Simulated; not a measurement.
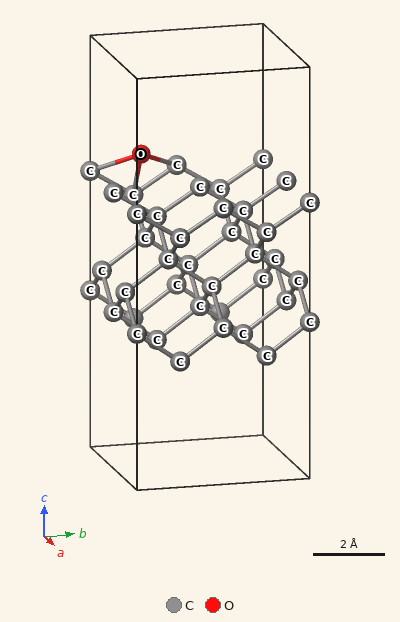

*The input geometry (ball-and-stick view of the cell of the calculation, with the vacuum cut short, seen slightly off an axis). An atom can appear more than once, as a periodic image.*

# Geometry relaxation of C₂₄O (part 1 of 5)

- system: C₂₄O (slab, 25 atoms in the cell)
- method: DFT PBE, scalar-relativistic, plane waves, PAW, PAW set soft_1, spin-polarised

The structure derives from an entry of the Crystallography Open Database. The input holds or restrains some coordinates. Forces given for the steps count only the free coordinates. Figures and captions count atoms from 1; the log counts them from 0 in places.

## What the program printed
```
Engine: dft, x86_64-unknown-linux-gnu
Pseudopotentials: kind: paw
Pseudopotential: C, paw, valence charge 4, recommended cutoff 420 eV (normal), [file]
Pseudopotential: O, paw, valence charge 6, recommended cutoff 420 eV (normal), [file]
Functional definition: PBE
  parameter kappa = 0.804
  parameter beta = 0.06672455060314922
  exchange = pbe_x(kappa = kappa, mu = beta*pi^2/3)
  correlation = pbe_c(beta = beta)
Crystal: 25 atoms, lattice volume = 507.062 Å³
Basis set: ecut = 420 eV, 9935 PW (Γ), exchange–correlation on 72×72×270 points (8 copies of the dense FFT grid, shifted against one another)
Bands: 77, of which v1, the nominal top of the filled ones, is band 51 counted from 1 (50 counted from 0)
Symmetry: 2 space group operations
k-points: 9 of 25 (time reversal used)
Non-local potential: C, projectors of the file, l = 0: 2, l = 1: 2, l = 2: 1
Non-local potential: O, projectors of the file, l = 0: 2, l = 1: 2, l = 2: 1
PAW form: soft (Blöchl's): semilocal exchange-correlation on the pseudo side does not see the compensation charge
PAW one-centre angular grid: C, 110 points (default); XC on 64 Gauss nodes
PAW one-centre angular grid: O, 110 points (default); XC on 64 Gauss nodes
Initial density: superposition of atomic densities (neutral atoms: chi_scale 0, normalization atom)
Starting moments: Σ|m| = 2 μB on 1 of 25 sites
Initial wavefunctions: pseudopotential atomic-orbital guess
Functional: x = pbe(κ = 0.804, μ = 0.2195149727645171), c = pbe(β = 0.06672455060314922)
```

Run time: the PBE relaxation behind this (25 atoms in its input) took 4.5 min (wall time) on 2 threads of Intel Xeon Platinum 8375C (Ice Lake), with a peak memory of 1.2 GiB. Launch command: `dft run input.yaml --threads 2 --pin off --max-ram 6144MiB --backend cpu --events-out ev --progress --plain --runs-dir out`. The host was shared with other jobs. The program was a development build.
